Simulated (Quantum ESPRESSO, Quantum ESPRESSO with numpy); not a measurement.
# Band extrema and thermoelectric coefficients of BAs, part 5 of 6

Wanted: the gap, valleys, effective masses and constant-relaxation-time transport of BAs.

Quantum ESPRESSO 7.5; DFT LDA, scalar-relativistic, plane waves, GBRV ultrasoft pseudopotentials.

So far. Step 4 (Ground state): At this level the gap is 1.08 eV on the k-mesh of the self-consistent run, which can miss the band edges. Step 6 (Bands along a path): The path shows an indirect gap of 1.04 eV (valence top at Γ, conduction bottom at M). The least direct gap is 2.27 eV. The relaxed cell has a = 3.341, c = 5.531 Å (conventional setting).

## 7. Curvature at the band edges

The curvature is taken from levels at small steps around each extremum, in 13 directions and at two step lengths.

bands.in

```
&CONTROL
  verbosity = 'high'
  calculation = 'bands'
  prefix      = 'x'
  outdir      = './tmp'
  pseudo_dir  = './pseudo'
/
&SYSTEM
  nbnd = 18
  ibrav       = 0
  nat         = 4
  ntyp        = 2
  ecutwfc     = 40.0
  ecutrho     = 240.0
  occupations = 'fixed'
/
&ELECTRONS
  diago_full_acc = .true.
  diago_thr_init = 1.0d-9
  conv_thr         = 1.0d-12
  mixing_beta      = 0.7
  electron_maxstep = 100
/
ATOMIC_SPECIES
 B      10.8100  B.upf
 As     74.9216  As.upf
CELL_PARAMETERS angstrom
     3.340624229    0.000000000    0.000000000
    -1.670312115    2.893065447    0.000000000
     0.000000000    0.000000000    5.531452361
ATOMIC_POSITIONS crystal
 B      0.333333333   0.666666667   0.374548370
 B      0.666666667   0.333333333   0.874548370
 As     0.333333333   0.666666667   0.000450630
 As     0.666666667   0.333333333   0.500450630
K_POINTS crystal
 159
   0.000000000 -0.500000000  0.000000000 1
   0.021267074 -0.510633537  0.000000000 1
   0.000000000 -0.481582173  0.000000000 1
   0.000000000 -0.500000000  0.035214319 1
   0.015038092 -0.494495676  0.000000000 1
   0.015038092 -0.520542416  0.000000000 1
   0.015038092 -0.507519046  0.024900284 1
   0.015038092 -0.507519046 -0.024900284 1
      [... 151 more points cut here ...]
```

The run is started by

```console
$ OMP_NUM_THREADS=1 mpirun -n 4 pw.x -nk 4 -in bands.in > bands.out
```

Output:

```text
[banner, memory and clock lines left out]
Program PWSCF v.7.5

     Atomic positions and unit cell read from directory:
     ./tmp/x.save/

     Message from routine setup:
     using ibrav=0 with symmetry is DISCOURAGED, use correct ibrav instead

     G-vector sticks info

     bravais-lattice index     =            0
     lattice parameter (alat)  =       6.3129  a.u.
     unit-cell volume          =     360.7627 (a.u.)^3
     number of atoms/cell      =            4
     number of atomic types    =            2
     number of electrons       =        16.00
     number of Kohn-Sham states=           18
     kinetic-energy cutoff     =      40.0000  Ry
     charge density cutoff     =     240.0000  Ry
     Exchange-correlation= SLA  PZ   NOGX NOGC
                           (   1   1   0   0   0   0   0)

     celldm(1)=   6.312865  celldm(2)=   0.000000  celldm(3)=   0.000000
     celldm(4)=   0.000000  celldm(5)=   0.000000  celldm(6)=   0.000000

     crystal axes: (cart. coord. in units of alat)
               a(1) = (   1.000000   0.000000   0.000000 )
               a(2) = (  -0.500000   0.866025   0.000000 )
               a(3) = (   0.000000   0.000000   1.655814 )

     reciprocal axes: (cart. coord. in units 2 pi/alat)
               b(1) = (  1.000000  0.577350 -0.000000 )
               b(2) = (  0.000000  1.154701  0.000000 )
               b(3) = (  0.000000 -0.000000  0.603933 )

     PseudoPot. # 1 for B  read from file:
     ./pseudo/B.upf
     Pseudo is Ultrasoft + core correction, Zval =  3.0
     Using radial grid of  781 points,  4 beta functions with:
                l(1) =   0
                l(2) =   0
                l(3) =   1
                l(4) =   1
     Q(r) pseudized with  8 coefficients,  rinner =    1.100   1.100   1.100

     PseudoPot. # 2 for As read from file:
     ./pseudo/As.upf
     Pseudo is Ultrasoft + core correction, Zval =  5.0
     Using radial grid of  875 points,  6 beta functions with:
                l(1) =   0
                l(2) =   0
                l(3) =   1
                l(4) =   1
                l(5) =   2
                l(6) =   2
     Q(r) pseudized with  8 coefficients,  rinner =    1.300   1.300   1.300
                                                       1.300   1.300

     atomic species   valence    mass     pseudopotential
     B                 3.00    10.81000     B ( 1.00)
     As                5.00    74.92160     As( 1.00)

     12 Sym. Ops. (no inversion) found ( 6 have fractional translation)

   Cartesian axes

     site n.     atom                  positions (alat units)
         1        B      tau(   1) = (  -0.0000000   0.5773503   0.6201824  )
         2        B      tau(   2) = (   0.5000000   0.2886751   1.4480894  )
         3        As     tau(   3) = (  -0.0000000   0.5773503   0.0007462  )
         4        As     tau(   4) = (   0.5000000   0.2886751   0.8286532  )

   Crystallographic axes

     site n.     atom                  positions (cryst. coord.)
         1        B      tau(   1) = (  0.3333333  0.6666667  0.3745484  )
         2        B      tau(   2) = (  0.6666667  0.3333333  0.8745484  )
         3        As     tau(   3) = (  0.3333333  0.6666667  0.0004506  )
         4        As     tau(   4) = (  0.6666667  0.3333333  0.5004506  )

     number of k points=   159
                       cart. coord. in units 2pi/alat
        k(    1) = (   0.0000000  -0.5773503   0.0000000), wk =   0.0125786
        k(    2) = (   0.0212671  -0.5773503   0.0000000), wk =   0.0125786
        k(    3) = (   0.0000000  -0.5560832   0.0000000), wk =   0.0125786
        k(    4) = (   0.0000000  -0.5773503   0.0212671), wk =   0.0125786
        k(    5) = (   0.0150381  -0.5623122   0.0000000), wk =   0.0125786
        k(    6) = (   0.0150381  -0.5923884   0.0000000), wk =   0.0125786
        [...]

                       cryst. coord.
        k(    1) = (   0.0000000  -0.5000000   0.0000000), wk =   0.0125786
        k(    2) = (   0.0212671  -0.5106335   0.0000000), wk =   0.0125786
        k(    3) = (   0.0000000  -0.4815822   0.0000000), wk =   0.0125786
        k(    4) = (   0.0000000  -0.5000000   0.0352143), wk =   0.0125786
        k(    5) = (   0.0150381  -0.4944957   0.0000000), wk =   0.0125786
        k(    6) = (   0.0150381  -0.5205424   0.0000000), wk =   0.0125786
        [...]

     Dense  grid:    22647 G-vectors     FFT dimensions: (  32,  32,  54)

     Smooth grid:    12325 G-vectors     FFT dimensions: (  25,  25,  48)

     Dynamical RAM for                 wfc:       0.42 MB

     Dynamical RAM for     wfc (w. buffer):       0.42 MB

     Dynamical RAM for           str. fact:       0.69 MB

     Dynamical RAM for           local pot:       0.00 MB

     Dynamical RAM for          nlocal pot:       1.22 MB

     Dynamical RAM for                qrad:       2.49 MB

     Dynamical RAM for          rho,v,vnew:       2.30 MB

     Dynamical RAM for           G-vectors:       1.39 MB

     Dynamical RAM for          h,s,v(r/c):       0.06 MB

     Dynamical RAM for          <psi|beta>:       0.01 MB

     Dynamical RAM for                 psi:       0.85 MB

     Dynamical RAM for                hpsi:       0.85 MB

     Dynamical RAM for                spsi:       0.85 MB

     Dynamical RAM for      wfcinit/wfcrot:       0.85 MB

     Dynamical RAM for           addusdens:      16.50 MB

     The potential is recalculated from file :
     ./tmp/x.save/charge-density

     Starting wfcs are   16 randomized atomic wfcs +    2 random wfcs

     Band Structure Calculation
     Davidson diagonalization with overlap

     Computing kpt #:     1  of    40 on this pool

     Computing kpt #:     2  of    40 on this pool

     Computing kpt #:     3  of    40 on this pool

     Computing kpt #:     4  of    40 on this pool

     Computing kpt #:     5  of    40 on this pool

     Computing kpt #:     6  of    40 on this pool

     Computing kpt #:     7  of    40 on this pool

     Computing kpt #:     8  of    40 on this pool

     Computing kpt #:     9  of    40 on this pool

     Computing kpt #:    10  of    40 on this pool

     Computing kpt #:    11  of    40 on this pool

     Computing kpt #:    12  of    40 on this pool

     Computing kpt #:    13  of    40 on this pool

     Computing kpt #:    14  of    40 on this pool

     Computing kpt #:    15  of    40 on this pool

     Computing kpt #:    16  of    40 on this pool

[...]
Computing kpt #:    33  of    40 on this pool

     Computing kpt #:    34  of    40 on this pool

     Computing kpt #:    35  of    40 on this pool

     Computing kpt #:    36  of    40 on this pool

     Computing kpt #:    37  of    40 on this pool

     Computing kpt #:    38  of    40 on this pool

     Computing kpt #:    39  of    40 on this pool

     Computing kpt #:    40  of    40 on this pool

     ethr =  1.00E-09,  avg # of iterations = 54.8

     End of band structure calculation

          k = 0.0000-0.5774 0.0000 (  1566 PWs)   bands (ev):

    -4.1555  -2.8484   0.2240   1.5532   2.5718   4.5430   4.7604   6.7804
     9.9178  12.5794  13.0405  13.4596  14.7849  16.2897  18.4309  19.7148
    20.1390  21.3781

          k = 0.0213-0.5774 0.0000 (  1566 PWs)   bands (ev):

    -4.1509  -2.8469   0.2289   1.5557   2.5747   4.5088   4.7591   6.7471
     9.9673  12.5723  12.9570  13.5777  14.8063  16.2880  18.4283  19.7082
    20.1278  21.3457

          k = 0.0000-0.5561 0.0000 (  1553 PWs)   bands (ev):

    -4.1850  -2.8327   0.2151   1.5914   2.5546   4.5480   4.7854   6.7852
     9.9222  12.5838  13.0440  13.4603  14.7574  16.3221  18.4184  19.7074
    20.1193  21.3699

          k = 0.0000-0.5774 0.0213 (  1562 PWs)   bands (ev):

    -4.1516  -2.8506   0.2090   1.5341   2.6018   4.5478   4.7835   6.7694
     9.9228  12.4932  13.0716  13.4800  14.8142  16.1830  18.5222  19.7602
    20.1131  21.3891

     [... levels at further points cut ...]
          k = 0.0092-0.0092-0.0092 (  1525 PWs)   bands (ev):

    -6.9524  -4.1115  -0.2738   6.7342   6.7461   8.4651   8.8585   8.8682
    11.1631  11.5978  11.6064  11.9840  14.1978  14.6404  14.6479  17.6163
    18.7904  18.8157

     XML data file, pseudopotentials, collected wavefunctions
```

The job ended after 14 s (4 MPI ranks of Intel Xeon Platinum 8488C (Sapphire Rapids), shared host; peak memory 0.08 GiB; 55 s of CPU time).

Numbers from this step:

- gap: 1.043 eV
- least direct gap at the extrema: 2.275 eV

Principal masses from central differences at 0.008 and 0.03 1/Å; none where several bands meet, where no mass tensor could be fitted or where the gap at the point is too small for a parabola; 0.04 and 0.08 1/Å away from Γ, extrapolated to zero step, since the plane-wave count jumps with k. Band extrema:

| band | point | k1 | k2 | k3 | valleys in the zone | degeneracy | E - E_VBM (eV) | direct gap there (eV) | m1 (m_e) | m2 (m_e) | m3 (m_e) | DOS mass of one valley (m_e) | conductivity mass (m_e) | non-parabolicity (1/eV) |
| --- | --- | --- | --- | --- | --- | --- | --- | --- | --- | --- | --- | --- | --- | --- |
| conduction | M | 0 | -0.5 | 0 | 3 | 1 | 1.043 | 3.137 | 0.122 | 1.21 | 1.38 | 0.589 | 0.309 | - |
| conduction | K | 0.3333 | 0.3333 | 0 | 2 | 1 | 1.173 | 5.855 | 0.243 | 0.419 | 0.419 | 0.35 | 0.338 | - |
| valence | Γ | 0 | 0 | 0 | 1 | 2 | 0 | 2.275 | - | - | - | - | - | - |

Cartesian directions of the cell. Directional masses, by row:

| band | point | branch from the edge | offset from the edge (eV) | m along 100 (m_e) | m along 010 (m_e) | m along 001 (m_e) | m along 110 (m_e) | m along 101 (m_e) | m along 011 (m_e) | m along 111 (m_e) |
| --- | --- | --- | --- | --- | --- | --- | --- | --- | --- | --- |
| conduction | M | 1 | 0 | 0.122 | 1.38 | 1.21 | 0.225 | 0.222 | 1.29 | 0.309 |
| conduction | K | 1 | 0 | 0.419 | 0.419 | 0.243 | 0.419 | 0.308 | 0.308 | 0.338 |
| valence | Γ | 1 | 0 | 0.53 | 0.53 | 0.524 | 0.53 | 0.527 | 0.527 | 0.528 |
| valence | Γ | 2 | 0 | 0.162 | 0.162 | 0.524 | 0.162 | 0.248 | 0.248 | 0.211 |

The band alignment (eV, zero at the valence-band maximum):

|  | energy (eV) |
| --- | --- |
| conduction M | 1.04 |
| conduction K | 1.17 |
| valence Γ | 0.00 |
| valence Γ | 0.00 |

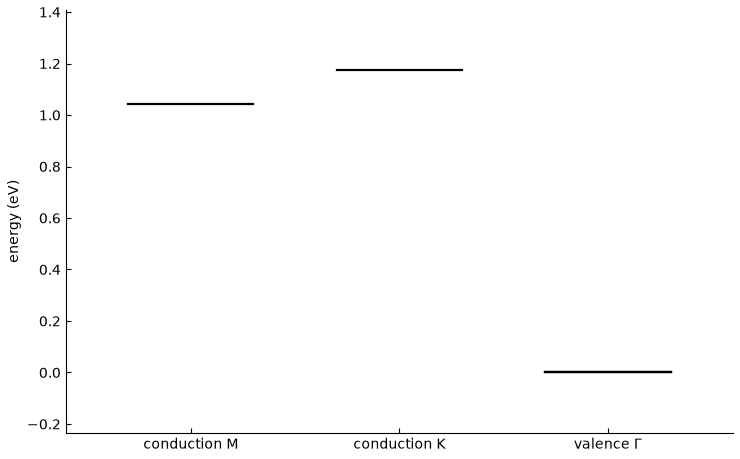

Band alignment.

The refined gap is 1.043 eV, 39 meV under the value on the ground-state mesh, which misses an extremum.

## 8. Transport from the interpolated bands

The bands are interpolated by star functions and summed on a fine mesh. With rigid bands and one relaxation time τ, the Seebeck coefficient is free of τ and the conductivities scale with it.

This step: DFT LDA, scalar-relativistic, plane waves, GBRV ultrasoft pseudopotentials (Quantum ESPRESSO with numpy post-processing).

Numbers from this step:

```yaml
hole_density_of_states_mass_at_300_k: 0.661 m_e, all valleys
electron_density_of_states_mass_at_300_k: 1.13 m_e, all valleys; rough where light
gap_used: 1.043 eV
```

[end of part 5 of 6]

[Launcher and loader lines and one remark on files are left out of these logs.]

[Logs are printed without paths, hosts, clocks, repeated set-up lines and the standing remarks that a program may print on its own settings, such as how far it seeks lower states.]

[Hosts, paths, dates, database ids (printed as entryN), source tags and the programs' standing remarks are cut or masked in the printed files.]
